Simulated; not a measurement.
**Al2HF (singlet): one geometry, many settings**

Aim: run Al2HF (singlet) at one geometry under a spread of methods and options, and see what each costs and gives.

The runs use an electronic-structure code, Gaussian basis; the settings change from run to run.

19 further runs of the same task are left out: 8 that didn't finish, 11 set aside as unsound or not needed.

### 1 What is computed

The geometry is a PBE0/def2-TZVP stationary point (not a proven minimum).

4 atoms, charge 0, spin multiplicity 1.

Atoms are counted from 1 here; the program's logs count them from 0.

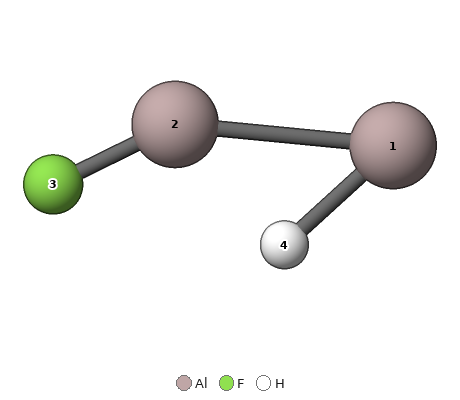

The geometry (aluminium light grey, fluorine green, hydrogen white); atoms are numbered from 1 in the order of the file.

As a file:

```
Al    0.0000    0.0860    2.0516
Al    0.0000   -0.3405   -0.5851
F     0.0000    0.2971   -2.1172
H     0.0000    1.2129    0.6486
```

### 2 BCCD(T) on RHF/STO-3G

Input file in.yaml:

```yaml
crystal:
  periodic: [false, false, false]
  atoms:
    - {symbol: Al, position_ang: [0.000000, 0.086032, 2.051632]}
    - {symbol: Al, position_ang: [0.000000, -0.340512, -0.585065]}
    - {symbol: F, position_ang: [0.000000, 0.297062, -2.117226]}
    - {symbol: H, position_ang: [0.000000, 1.212928, 0.648553]}
basis:
  gaussian: {orbitals: STO-3G}
magnetization: {spin_polarized: false}
hamiltonian: {pseudopotentials: {relativity: scalar}}
correlation: {method: bccd_t, electrons: outside_noble_gas, diis_vectors: 1}
accuracy: high
scf: {lower_state_search: full}
```

On the command line:

```
$ dft run in.yaml --threads 1 --pin off --events-out ev --progress --plain --max-ram 2393MiB
```

Output, shortened:

```text
Functional definition: HF
  name "HF"
  cite "Fock, Z. Phys. 61, 126 (1930) doi:10.1007/BF01340294"
  parent pbe
[...]
416 factors; integrals over basis functions are off by at most 2.8e-8 eV
[...]
mean field -15708.54471421 eV, -577.2783706133 hartree, gradient 1.2e-8 eV, S^2 0.000000; 0 other end points of the search recorded, 0 dependent functions left out
11 core orbitals not correlated: weight in the atoms' cores, before any rotation towards them, 1.000 or more for the frozen orbitals, at most 0.000 for the correlated occupied ones
reference -15708.54471421 eV, -577.2783706133 hartree; 7, 7 occupied and 6, 6 virtual orbitals, 416 factors
second order -1.97294807 eV of doubles, -0.00000000 eV of singles
cycle   1  -2.30858154 eV  change   -3.4e-1 eV  update   1.0e-1
[...]
cycle  37  -2.65311013 eV  change   -1.1e-9 eV  update   1.1e-9
perturbative correction -0.19447841 eV, -0.0071469497 hartree
Total energy: -15711.39230275 eV, -577.3830175618 hartree
Relativity: scalar
```

Run time: 1.9 s. Hardware: 1 thread of AMD EPYC, shared host.

From the report: correlation -2.8476 eV; largest double amplitude 0.09.

### 3 HF/def2-SVP

Edit in.yaml of step 2 so:

```diff
@@ -8,7 +8,6 @@
 basis:
-  gaussian: {orbitals: STO-3G}
+  gaussian: {orbitals: def2-SVP}
 magnetization: {spin_polarized: false}
-hamiltonian: {pseudopotentials: {relativity: scalar}}
-correlation: {method: bccd_t, electrons: outside_noble_gas, diis_vectors: 1}
-accuracy: high
+hamiltonian: {xc: hf}
 scf: {lower_state_search: full}
+output: {orbitals: {seedname: orbitals}}
```

The command is unchanged.

Output:

```text
Functional definition: HF
  name "HF"
  cite "Fock, Z. Phys. 61, 126 (1930) doi:10.1007/BF01340294"
  parent pbe
  exchange = exact_x
  correlation = 0
497 factors; integrals over basis functions are off by at most 1.2e-3 eV
mean field evaluation 1: about -15879.2142 eV, gradient 3.0e1 eV
mean field evaluation 2: about -15879.2323 eV, gradient 3.0e1 eV
mean field evaluation 4: about -15881.3761 eV, gradient 1.8e0 eV
mean field evaluation 8: about -15881.4179 eV, gradient 2.0e-1 eV
mean field evaluation 16: about -15868.9739 eV, gradient 3.4e1 eV
mean field evaluation 32: about -15881.4186 eV, gradient 2.7e-5 eV
mean field -15881.41861731 eV, -583.6313693739 hartree, gradient 2.7e-5 eV, S^2 0.000000; 0 other end points of the search recorded, 0 dependent functions left out
reference -15881.41861731 eV, -583.6313693739 hartree; 18, 18 occupied and 37, 37 virtual orbitals, 497 factors
Total energy: -15881.41861731 eV, -583.6313693739 hartree
```

Run time: 1.6 s. Hardware: 1 thread of AMD EPYC, shared host.

### 4 MP2 on RHF/6-31G

Edit in.yaml of step 3 so:

```diff
@@ -8,6 +8,6 @@
 basis:
-  gaussian: {orbitals: def2-SVP}
+  gaussian: {orbitals: 6-31G}
 magnetization: {spin_polarized: false}
-hamiltonian: {xc: hf}
-scf: {lower_state_search: full}
-output: {orbitals: {seedname: orbitals}}
+correlation: {method: mp2, electrons: outside_noble_gas}
+scf: {lower_state_search: off}
+output: {forces: true}
```

The command is unchanged.

Output, shortened:

```text
Functional definition: HF
  name "HF"
  cite "Fock, Z. Phys. 61, 126 (1930) doi:10.1007/BF01340294"
  parent pbe
[...]
386 factors; integrals over basis functions are off by at most 1.6e-4 eV
[...]
mean field -15885.82362061 eV, -583.7932502596 hartree, gradient 1.3e-6 eV, S^2 0.000000; 0 other end points of the search recorded, 0 dependent functions left out; unrestricted orbitals would lower it
11 core orbitals not correlated: weight in the atoms' cores, before any rotation towards them, 1.000 or more for the frozen orbitals, at most 0.000 for the correlated occupied ones
reference -15885.82362061 eV, -583.7932502596 hartree; 7, 7 occupied and 19, 19 virtual orbitals, 386 factors
second order -5.18172363 eV of doubles, -0.00000000 eV of singles
[...]
Total energy: -15891.00534424 eV, -583.9836750905 hartree
Atom 0 at     0.000000     0.086032     2.051632 Å, force    -0.000000    -0.009329     0.792208 eV/Å
Atom 1 at     0.000000    -0.340512    -0.585065 Å, force     0.000000    -0.994473     1.156755 eV/Å
Atom 2 at     0.000000     0.297062    -2.117226 Å, force    -0.000000     0.779669    -1.907489 eV/Å
Atom 3 at     0.000000     1.212928     0.648553 Å, force     0.000000     0.224133    -0.041474 eV/Å
Dipole moment:    -0.000000    -0.079254     0.413622 e Å
Checks for a lower state left out: starts, cluster_reference, orbital_swaps, neighbouring_geometries, increment
```

Run time: 1.5 s. Hardware: 1 thread of AMD EPYC, shared host.

### 5 BCCD on RHF/6-31G*

Edit in.yaml of step 4 so:

```diff
@@ -8,6 +8,5 @@
 basis:
-  gaussian: {orbitals: 6-31G}
+  gaussian: {orbitals: "6-31G*"}
 magnetization: {spin_polarized: false}
-correlation: {method: mp2, electrons: outside_noble_gas}
-scf: {lower_state_search: off}
-output: {forces: true}
+correlation: {method: bccd, electrons: valence}
+scf: {lower_state_search: light}
```

Same command.

Output, shortened:

```text
Functional definition: HF
  name "HF"
  cite "Fock, Z. Phys. 61, 126 (1930) doi:10.1007/BF01340294"
  parent pbe
[...]
487 factors; integrals over basis functions are off by at most 8.0e-4 eV
[...]
mean field -15887.21515135 eV, -583.8443880708 hartree, gradient 1.8e-6 eV, S^2 0.000000; 1 other end points of the search recorded, 0 dependent functions left out; unrestricted orbitals would lower it
11 core orbitals not correlated: weight in the atoms' cores, before any rotation towards them, 1.000 or more for the frozen orbitals, at most 0.000 for the correlated occupied ones
reference -15887.21515135 eV, -583.8443880708 hartree; 7, 7 occupied and 37, 37 virtual orbitals, 487 factors
second order -7.43150648 eV of doubles, -0.00000000 eV of singles
cycle   1  -7.74949608 eV  change   -3.2e-1 eV  update   1.1e-1
[...]
cycle  11  -8.15214114 eV  change    1.3e-5 eV  update   1.5e-5
Total energy: -15895.36729248 eV, -584.1439737319 hartree
```

Wall time 2.9 s (1 thread of AMD EPYC, shared host).

From the report: correlation -8.1521 eV; largest double amplitude 0.10.

### 6 MRCISD+Q(4,3)/6-31G

Edit in.yaml of step 5 so:

```diff
@@ -8,5 +8,4 @@
 basis:
-  gaussian: {orbitals: "6-31G*"}
-magnetization: {spin_polarized: false}
-correlation: {method: bccd, electrons: valence}
-scf: {lower_state_search: light}
+  gaussian: {orbitals: 6-31G}
+correlation: {method: fic_mrcisd_q, electrons: outside_noble_gas, active_space: {window: {electrons: 4, orbitals: 3}, states: [{multiplicity: 1, weights: [1, 1, 0.5, 1]}]}}
+scf: {lower_state_search: full}
```

Launched as before.

Output, shortened:

```text
Functional definition: HF
  name "HF"
  cite "Fock, Z. Phys. 61, 126 (1930) doi:10.1007/BF01340294"
  parent pbe
[...]
729 factors; integrals over basis functions are off by at most 1.5e-7 eV
[...]
mean field -15885.82377809 eV, -583.7932560466 hartree, gradient 1.5e-6 eV, S^2 0.000000; 0 other end points of the search recorded, 0 dependent functions left out; unrestricted orbitals would lower it
reference -15885.82377809 eV, -583.7932560466 hartree; 18, 18 occupied and 19, 19 virtual orbitals, 729 factors
state -15885.86826064 eV, -583.7948907504 hartree
state -15882.90272628 eV, -583.6859093728 hartree
state -15881.93981454 eV, -583.6505230188 hartree
state -15880.75485017 eV, -583.6069763816 hartree
contracted CI cycle   1: correlation 0.00000000 eV, 0.0000000000 hartree, residual 2.19e1 eV
contracted CI cycle   2: correlation -4.90592024 eV, -0.1802892436 hartree, residual 3.70e0 eV
[...]
contracted CI cycle   4: correlation -5.35194124 eV, -0.1966802130 hartree, residual 4.32e-1 eV
contracted CI cycle   5: correlation -5.35705039 eV, -0.1968679706 hartree, residual 1.92e-1 eV
contracted CI cycle   6: correlation -5.35796479 eV, -0.1969015744 hartree, residual 7.64e-2 eV
contracted CI cycle   7: correlation -5.35810564 eV, -0.1969067502 hartree, residual 3.07e-2 eV
contracted CI cycle   8: correlation -5.35812779 eV, -0.1969075644 hartree, residual 1.17e-2 eV
contracted CI cycle   9: correlation -5.35813231 eV, -0.1969077305 hartree, residual 6.39e-3 eV
contracted CI cycle  10: correlation -5.35813353 eV, -0.1969077754 hartree, residual 3.34e-3 eV
contracted CI cycle  11: correlation -5.35813389 eV, -0.1969077885 hartree, residual 1.75e-3 eV
contracted CI cycle  12: correlation -5.35813397 eV, -0.1969077915 hartree, residual 6.92e-4 eV
state -15880.75485017 eV, -583.6069763816 hartree; corrected -15886.90509691 eV, -583.8329937806 hartree
Total energy: -15889.05440000 eV, -583.9119792121 hartree
```

It took 7 s on 1 thread of AMD EPYC, shared host.

From the report: 5 determinants; active occupations (of the averaged states) 1.65, 1.35, 1.01.

### 7 NEVPT4(SD)(6,6)/STO-3G

Input file in.yaml:

```yaml
crystal:
  periodic: [false, false, false]
  atoms:
    - {symbol: Al, position_ang: [0.000000, 0.086032, 2.051632]}
    - {symbol: Al, position_ang: [0.000000, -0.340512, -0.585065]}
    - {symbol: F, position_ang: [0.000000, 0.297062, -2.117226]}
    - {symbol: H, position_ang: [0.000000, 1.212928, 0.648553]}
basis:
  gaussian: {orbitals: STO-3G}
correlation: {method: fic_nevpt4_sd, electrons: valence, active_space: {window: {electrons: 6, orbitals: 6}}}
```

Launched as before.

Output, shortened:

```text
Functional definition: HF
  name "HF"
  cite "Fock, Z. Phys. 61, 126 (1930) doi:10.1007/BF01340294"
  parent pbe
[...]
270 factors; integrals over basis functions are off by at most 1.0e-4 eV
[...]
mean field -15688.44493034 eV, -576.5397171799 hartree, gradient 2.4e-6 eV, S^2 0.000000; 0 other end points of the search recorded, 0 dependent functions left out
reference -15688.44493034 eV, -576.5397171799 hartree; 18, 18 occupied and 6, 6 virtual orbitals, 270 factors
state -15689.69492244 eV, -576.5856535426 hartree
state -15689.69492244 eV, -576.5856535426 hartree; corrected -15691.07467749 eV, -576.6363586053 hartree
state -15689.69488901 eV, -576.5856523139 hartree
state -15689.69488901 eV, -576.5856523139 hartree; corrected -15691.14270776 eV, -576.6388586716 hartree
state -15689.69488901 eV, -576.5856523139 hartree; corrected -15691.14270776 eV, -576.6388586716 hartree
state -15689.50698451 eV, -576.5787469509 hartree
state -15689.50698451 eV, -576.5787469509 hartree; corrected -15691.08750855 eV, -576.6368301380 hartree
state -15689.69488901 eV, -576.5856523139 hartree; corrected -15691.14270776 eV, -576.6388586716 hartree
state -15689.47870476 eV, -576.5777076892 hartree
state -15689.47870476 eV, -576.5777076892 hartree; corrected -15691.07289560 eV, -576.6362931219 hartree
state -15689.69488901 eV, -576.5856523139 hartree; corrected -15691.14270776 eV, -576.6388586716 hartree
state -15689.45687306 eV, -576.5769053890 hartree
state -15689.45687306 eV, -576.5769053890 hartree; corrected -15691.09230508 eV, -576.6370064075 hartree
state -15689.69488901 eV, -576.5856523139 hartree; corrected -15691.14270776 eV, -576.6388586716 hartree
[...]
WARN: the results are in doubt because another end's mean lies 0.000 eV lower, and its corrected mean 0.068 eV higher
Total energy: -15691.14270776 eV, -576.6388586716 hartree
In doubt: another end's mean lies 0.000 eV lower, and its corrected mean 0.068 eV higher
```

Wall time 11 s (1 thread of AMD EPYC, shared host).

From the report: 200 determinants; active occupations 1.99, 1.96, 1.93, 0.05, 0.04, 0.03. The program marks this result as in doubt; its last lines say why.

### 8 CCSD(T)/6-31G

Edit in.yaml of step 7 so:

```diff
@@ -8,3 +8,6 @@
 basis:
-  gaussian: {orbitals: STO-3G}
-correlation: {method: fic_nevpt4_sd, electrons: valence, active_space: {window: {electrons: 6, orbitals: 6}}}
+  gaussian: {orbitals: 6-31G}
+magnetization: {spin_polarized: false}
+hamiltonian: {xc: {name: PBE}}
+correlation: {method: ccsd_t, electrons: valence, diis_vectors: 12}
+accuracy: high
```

Same command.

Output, shortened:

```text
Functional definition: PBE
  name "PBE"
  cite "Perdew, Burke & Ernzerhof, Phys. Rev. Lett. 77, 3865 (1996) doi:10.1103/PhysRevLett.77.3865"
  parent pbe
[...]
773 factors; integrals over basis functions are off by at most 4.7e-9 eV
[...]
mean field -15915.26836550 eV, -584.8753246756 hartree, gradient 4.0e-8 eV, S^2 0.000000; 1 other end points of the search recorded, 0 dependent functions left out
11 core orbitals not correlated: weight in the atoms' cores, before any rotation towards them, 1.000 or more for the frozen orbitals, at most 0.000 for the correlated occupied ones
reference -15884.97256780 eV, -583.7619746454 hartree; 7, 7 occupied and 19, 19 virtual orbitals, 773 factors
second order -5.84131528 eV of doubles, -0.58317406 eV of singles
cycle   1  -5.93097149 eV  change    4.6e-1 eV  update   1.4e-1
[...]
cycle  23  -6.46423696 eV  change   8.2e-10 eV  update  7.9e-10
perturbative correction -0.18037258 eV, -0.0066285701 hartree
Total energy: -15891.61717734 eV, -584.0061595423 hartree
```

It took 8.5 s on 1 thread of AMD EPYC, shared host.

From the report: correlation -6.6446 eV; T1 0.025; largest double amplitude 0.10. The orbitals are Kohn-Sham ones, so correlation energy and T1 don't compare with those on Hartree-Fock orbitals.

### 9 BCCD(T)/cc-pVDZ

Edit in.yaml of step 8 so:

```diff
@@ -8,6 +8,6 @@
 basis:
-  gaussian: {orbitals: 6-31G}
+  gaussian: {orbitals: cc-pVDZ}
 magnetization: {spin_polarized: false}
-hamiltonian: {xc: {name: PBE}}
-correlation: {method: ccsd_t, electrons: valence, diis_vectors: 12}
-accuracy: high
+hamiltonian: {xc: {name: PBE0}}
+correlation: {method: bccd_t, electrons: outside_noble_gas, diis_vectors: 1}
+scf: {omitted_lower_state_checks: [cluster_reference]}
```

The command is unchanged.

Output, shortened:

```text
Functional definition: PBE0
  name "PBE0"
  cite "Adamo & Barone, J. Chem. Phys. 110, 6158 (1999) doi:10.1063/1.478522"
  cite "Perdew, Burke & Ernzerhof, Phys. Rev. Lett. 77, 3865 (1996) doi:10.1103/PhysRevLett.77.3865"
  parent pbe
[...]
533 factors; integrals over basis functions are off by at most 1.2e-3 eV
[...]
mean field -15918.51251607 eV, -584.9945450103 hartree, gradient 1.6e-6 eV, S^2 0.000000; 0 other end points of the search recorded, 0 dependent functions left out
11 core orbitals not correlated: weight in the atoms' cores, before any rotation towards them, 1.000 or more for the frozen orbitals, at most 0.000 for the correlated occupied ones
reference -15887.66730177 eV, -583.8610042923 hartree; 7, 7 occupied and 37, 37 virtual orbitals, 533 factors
second order -8.53979848 eV of doubles, -0.24325108 eV of singles
cycle   1  -8.80487431 eV  change   -3.3e-2 eV  update   1.1e-1
[...]
cycle  17  -9.25905979 eV  change    4.8e-6 eV  update   1.4e-5
perturbative correction -0.24222077 eV, -0.0089014492 hartree
Total energy: -15897.16858233 eV, -584.2101699128 hartree
Checks for a lower state left out: cluster_reference
```

Run time: 6.5 s. Hardware: 1 thread of AMD EPYC, shared host.

From the report: correlation -9.5013 eV; largest double amplitude 0.10.

### 10 CCSD/cc-pVDZ

Input file in.yaml:

```yaml
crystal:
  periodic: [false, false, false]
  atoms:
    - {symbol: Al, position_ang: [0.000000, 0.086032, 2.051632]}
    - {symbol: Al, position_ang: [0.000000, -0.340512, -0.585065]}
    - {symbol: F, position_ang: [0.000000, 0.297062, -2.117226]}
    - {symbol: H, position_ang: [0.000000, 1.212928, 0.648553]}
basis:
  gaussian: {orbitals: cc-pVDZ}
magnetization: {spin_polarized: true, initial_magnetization: 0}
hamiltonian: {xc: {name: B3LYP}}
correlation: {method: ccsd, electrons: outside_noble_gas}
scf: {lower_state_search: off}
```

Same command.

Output, shortened:

```text
Functional definition: B3LYP
  name "B3LYP"
  cite "Stephens, Devlin, Chabalowski & Frisch, J. Phys. Chem. 98, 11623 (1994) doi:10.1021/j100096a001"
  cite "Becke, Phys. Rev. A 38, 3098 (1988) doi:10.1103/PhysRevA.38.3098"
  cite "Lee, Yang & Parr, Phys. Rev. B 37, 785 (1988) doi:10.1103/PhysRevB.37.785"
  cite "Vosko, Wilk & Nusair, Can. J. Phys. 58, 1200 (1980) doi:10.1139/p80-159"
[...]
533 factors; integrals over basis functions are off by at most 1.2e-3 eV
[...]
mean field -15928.52495988 eV, -585.3624955338 hartree, gradient 1.2e-6 eV, S^2 0.000000; 0 other end points of the search recorded, 0 dependent functions left out
11 core orbitals not correlated: weight in the atoms' cores, before any rotation towards them, 1.000 or more for the frozen orbitals, at most 0.000 for the correlated occupied ones
reference -15887.59442145 eV, -583.8583259900 hartree; 7, 7 occupied and 37, 37 virtual orbitals, 533 factors
second order -8.56970553 eV of doubles, -0.27917934 eV of singles
cycle   1  -8.83663131 eV  change    2.1e-3 eV  update   1.1e-1
[...]
cycle  11  -9.29650271 eV  change    1.1e-5 eV  update   1.1e-5
Total energy: -15896.89092416 eV, -584.1999661631 hartree
Checks for a lower state left out: stability, starts, cluster_reference, orbital_swaps, neighbouring_geometries, increment
```

Run time: 6.5 s. Hardware: 1 thread of AMD EPYC, shared host.

From the report: ⟨S²⟩ of the determinant 0.000 (pure singlet: 0.00); correlation -9.2965 eV; T1 0.014; largest double amplitude 0.10. The orbitals are Kohn-Sham ones, so correlation energy and T1 don't compare with those on Hartree-Fock orbitals.

### 11 The runs in one table

 † marks a result that the program doubts.

| level | correlated | functions | energy (eV) | time |
| --- | --- | --- | --- | --- |
| BCCD(T) on RHF/STO-3G (relativity set) | outside noble gas | 24 | -15711.3923 | 1.9 s |
| HF/def2-SVP |  | 55 | -15881.4186 | 1.6 s |
| MP2 on RHF/6-31G | outside noble gas | 37 | -15891.0053 | 1.5 s |
| BCCD on RHF/6-31G* | valence | 55 | -15895.3673 | 2.9 s |
| MRCISD+Q(4,3)/6-31G (mean of several states) | outside noble gas | 37 | -15889.0544 | 7 s |
| NEVPT4(SD)(6,6)/STO-3G † | valence | 24 | -15691.1427 | 11 s |
| CCSD(T)/6-31G (on PBE orbitals) | valence | 37 | -15891.6172 | 8.5 s |
| BCCD(T)/cc-pVDZ (on PBE0 orbitals) | outside noble gas | 55 | -15897.1686 | 6.5 s |
| CCSD/cc-pVDZ (on B3LYP orbitals) | outside noble gas | 55 | -15896.8909 | 6.5 s |

### 12 Outcome

| quantity | value |
| --- | --- |
| runs | 9 |
| quickest | MP2 on RHF/6-31G, 1.5 s |
| slowest | NEVPT4(SD)(6,6)/STO-3G †, 11 s |

In words: Total energies in different bases, with other cores or another treatment of relativity can't be set against each other. NEVPT4(SD)(6,6)/STO-3G † took 7 times as long as MP2 on RHF/6-31G; the jobs differ in more than the method.
